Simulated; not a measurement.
# Run report: InP, single-point calculation

The run: single-point calculation of InP (F-43m, 4 atoms in the cell). Method and program: DFT PBE, scalar-relativistic, plane waves, PAW, no spin polarisation.

The structure derives from an entry of the Crystallography Open Database. It belongs to a series of runs on one base structure; here: bulk in the cell of the (0 0 1) plane. Figures and captions count atoms from 1; the log counts them from 0 in places.

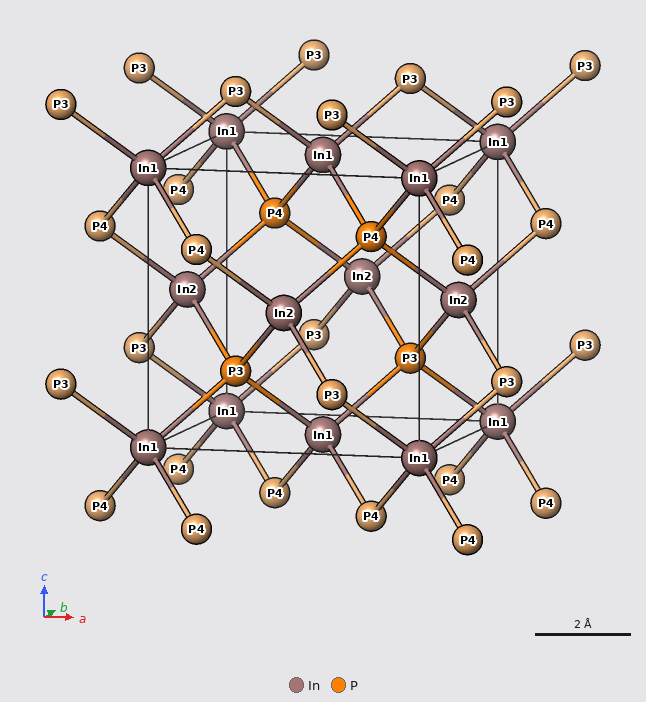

**Figure 1.** The structure as given in the input (ball-and-stick view of the cell 2 times as large as that of the calculation, set on its symmetry axes, seen slightly off an axis; neighbours outside the cell are drawn fainter; atoms are numbered from 1 in the order of the input). Near neighbours in the crystal (not all of them lie inside the picture): In has 4 P at 2.58 Å; P has 4 In at 2.58 Å.

### Input
```yaml
crystal:
  lattice:
    - [4.2144048004, 0.0, 0.0]
    - [0.0, 4.2144048004, 0.0]
    - [0.0, 0.0, 5.960068426]
  atoms:
    - { symbol: In, position: [0.0, 0.0, 0.0] }
    - { symbol: In, position: [0.5, 0.5, 0.5] }
    - { symbol: P, position: [0.0, 0.5, 0.25] }
    - { symbol: P, position: [0.5, 0.0, 0.75] }
basis:
  ecutwfc: 420
kpoints:
  mp_grid: { grid: [6, 6, 6] }
hamiltonian:
  xc: pbe
scf:
  occupations: { method: gaussian, width: 0.05 }
output:
  forces: true
  stress: true
  eigenvalues: true
```

Run on 2 threads of Intel Xeon (Sapphire Rapids), 32 GiB of memory available, shared host.

Command:
```bash
dft run input.yaml --threads 2 --pin off --max-ram 5120MiB --backend cpu --events-out ev --progress --plain --runs-dir out
```

### Log
```
Engine: dft, x86_64-unknown-linux-gnu
Pseudopotentials: kind: paw
Pseudopotential: In, paw, valence charge 13, recommended cutoff 420 eV (normal), In.paw
Pseudopotential: P, paw, valence charge 5, recommended cutoff 420 eV (normal), P.paw
Functional definition: PBE
  parameter kappa = 0.804
  parameter beta = 0.06672455060314922
  exchange = pbe_x(kappa = kappa, mu = beta*pi^2/3)
  correlation = pbe_c(beta = beta)
Crystal: 4 atoms, lattice volume = 105.858 Å³
Basis set: ecut = 420 eV, 2071 PW (Γ), exchange–correlation on 60×60×80 points (8 copies of the dense FFT grid, shifted against one another)
Bands: 22, of which v1, the nominal top of the filled ones, is band 18 counted from 1 (17 counted from 0)
Symmetry: 16 space group operations
Space group: F-43m (ITA 216), of the structure as read, at distance tolerance 4.7e-5 Å
k-points: 40 of 216 (time reversal used)
Non-local potential: In, projectors of the file, l = 0: 2, l = 1: 2, l = 2: 2, l = 3: 2
Non-local potential: P, projectors of the file, l = 0: 2, l = 1: 2, l = 2: 2
PAW form: soft (Blöchl's): semilocal exchange-correlation on the pseudo side does not see the compensation charge
PAW one-centre angular grid: In, 590 points (default); XC on 64 Gauss nodes
PAW one-centre angular grid: P, 110 points (default); XC on 64 Gauss nodes
Initial density: superposition of atomic densities (neutral atoms: chi_scale 0, normalization atom), corrected by the library's trained network
Initial wavefunctions: pseudopotential atomic-orbital guess
Functional: x = pbe(κ = 0.804, μ = 0.2195149727645171), c = pbe(β = 0.06672455060314922)
SCF iter   1: F=—  HF=-12708.014675 eV  |F-HF|=—  |Δ(HF+E_count)|=         —  Δρ=1.90e-3  dr2=8.69e-3  ethr=1.77e-3  ⟨swp⟩=6.7  Hψ=4584  notcnv=0
preconditioner: auto → Resta (q_TF=auto, 2.279 Å⁻¹)  ε∞=3.7  [insulator: Δε(μ)=0.425 eV  Ē_g=13.131 eV  σ=0.050 eV  W_gap=1.00  n_scr=20 (ndim 8)  ℏωp=21.7 eV  f_vac=0.029  D(μ)=0.00/eV (n_scr^D=0)  ε∞_Penn≈3.7]
SCF iter   2: F=—  HF=-12708.008592 eV  |F-HF|=—  |Δ(HF+E_count)|=   6.08e-3  Δρ=1.00e-3  dr2=1.47e-3  ethr=2.41e-5  ⟨swp⟩=2.1  Hψ=1984  notcnv=0
SCF iter   3: F=—  HF=-12708.008512 eV  |F-HF|=—  |Δ(HF+E_count)|=   8.06e-5  Δρ=3.47e-4  dr2=2.68e-4  ethr=4.09e-6  ⟨swp⟩=2.9  Hψ=1621  notcnv=0
SCF iter   4: F=—  HF=-12708.008646 eV  |F-HF|=—  |Δ(HF+E_count)|=   1.34e-4  Δρ=1.67e-4  dr2=4.11e-5  ethr=7.44e-7  ⟨swp⟩=2.0  Hψ=1120  notcnv=0
SCF iter   5: F=—  HF=-12708.008689 eV  |F-HF|=—  |Δ(HF+E_count)|=   4.30e-5  Δρ=2.84e-5  dr2=8.51e-7  ethr=1.14e-7  ⟨swp⟩=3.0  Hψ=1826  notcnv=0
SCF iter   6: F=-12708.008690 eV  HF=-12708.008690 eV  |F-HF|=5.50e-8  |Δ(HF+E_count)|=   1.27e-6  Δρ=3.97e-6  dr2=1.68e-8  ethr=2.78e-10  ⟨swp⟩=8.5  Hψ=4634  notcnv=0
SCF 1 converged in 6 iterations: F = -12708.008690 eV  dr2 = 1.68e-8
  greatest PAW one-centre occupation: 0.981 electrons in one spin orbital (limit 2), on the In atom at site 1 (counted from 0), in its partial waves of l = 2
SCF converged after 6 iterations
Free energy (F): -12708.008690 eV
Harris-Foulkes:  -12708.008690 eV  (|F-HF|=5.50e-8)
Internal energy: -12708.008690 eV  (E = F + TS)
E sigma→0 (E₀):  -12708.008690 eV
Fermi energy:    6.599411 eV
--- Per-component energies (eV) ---
  E_band       = -122.458829
  E_kinetic    = 624.409744
  E_local      = -2856.972586  (includes V_loc(G=0)·N_el)
  E_nonlocal   = 802.579605
  E_hartree    = 1125.086349
  E_xc         = -551.992713
  E_vxc        = -318.116271  (∫ρ·V_xc dr)
  E_paw        = -9450.283868  (= ΣΔE_a)
  E_vpaw       = -624.536348  (= ΣTr[D̂ρ^β])
  E_aug_tail   = 0.000057  (compensation charges beyond the density's cutoff)
  E_ewald      = -2400.835277
  E_smearing   = -0.000000  (= −TS)
  E_closure    = 0.000000  (closes the sum)
  Σ components = -12708.008690   (vs F -12708.008690, Δ=0.00e0)
--- Forces (eV/Å), atoms counted from 1 ---
  atom   1  In    -0.00000000     0.00000000    -0.00000000
  atom   2  In     0.00000000     0.00000000    -0.00000000
  atom   3  P     -0.00000000    -0.00000000     0.00000000
  atom   4  P      0.00000000    -0.00000000     0.00000000
  max |Σ_I F_I| component: 2.78e-17 eV/Å
--- Stress (GPa, compression-positive) ---
        0.002807       0.000000      -0.000000
        0.000000       0.002807       0.000000
       -0.000000      -0.000000      -0.081695
  P = ⅓ Tr σ = -0.0254 GPa (-0.254 kbar)
--- Band table (eV; the first three rows and the last of 40) ---
  k-point 0: bands = ["-7.8758", "-7.7207", "-7.7207", "-7.7204", "-7.6338", "-7.6331", "-7.6331", "-7.5925", "-7.5918", "-7.5624", "-4.8083", "-2.6468", "0.8384", "4.2207", "4.2207", "6.3755", "6.3767", "6.3767", "6.8164", "8.2239", "8.6416", "10.4616"]
  k-point 1: bands = ["-7.8669", "-7.7329", "-7.7151", "-7.7151", "-7.6392", "-7.6392", "-7.6307", "-7.5946", "-7.5898", "-7.5644", "-4.7100", "-2.8957", "1.1903", "4.3220", "4.3220", "5.3750", "6.1453", "6.1453", "7.8009", "8.2756", "8.8092", "10.1485"]
  k-point 2: bands = ["-7.8416", "-7.7649", "-7.6995", "-7.6995", "-7.6557", "-7.6557", "-7.6222", "-7.6012", "-7.5845", "-7.5698", "-4.4244", "-3.4282", "2.0272", "4.2072", "4.6165", "4.6165", "5.6281", "5.6281", "8.4896", "8.8116", "9.1765", "9.5323"]
  k-point 39: bands = ["-7.8470", "-7.8470", "-7.6704", "-7.6704", "-7.6392", "-7.6392", "-7.6085", "-7.6085", "-7.5796", "-7.5796", "-2.5843", "-2.5843", "0.9777", "0.9777", "3.6298", "3.6298", "3.6841", "3.6841", "10.5507", "10.5507", "10.6616", "10.6616"]
```

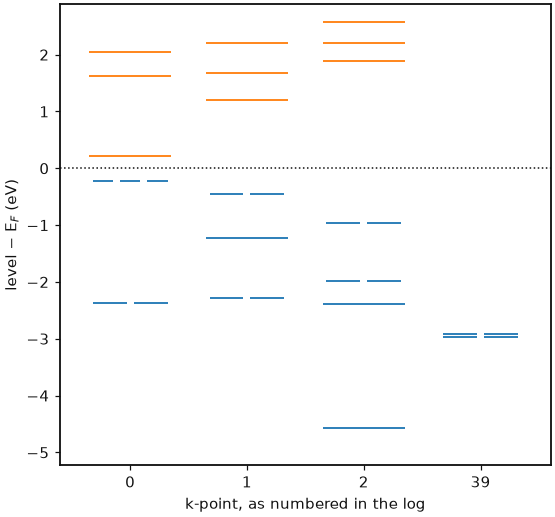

**Figure 2.** Kohn–Sham levels near the Fermi level (dotted) at the few k-points that the log prints; levels within 0.02 eV of each other stand side by side. Among these points the highest filled and lowest empty levels are 0.44 eV apart, which is the gap on the mesh.

### Results in brief

- outcome: converged
- space group (tolerance 0.01 Å): F-43m (216)
- electrons treated: 36
- free energy: −12708.0087 eV
- Fermi energy: 6.599 eV
- gap on the k-point mesh: 0.44 eV
- pressure: −0.03 GPa
- largest force (length of the vector): under 0.001 eV/Å
- wall time: 4.1 s (CPU time 7.9 s)
- peak memory: 0.42 GiB
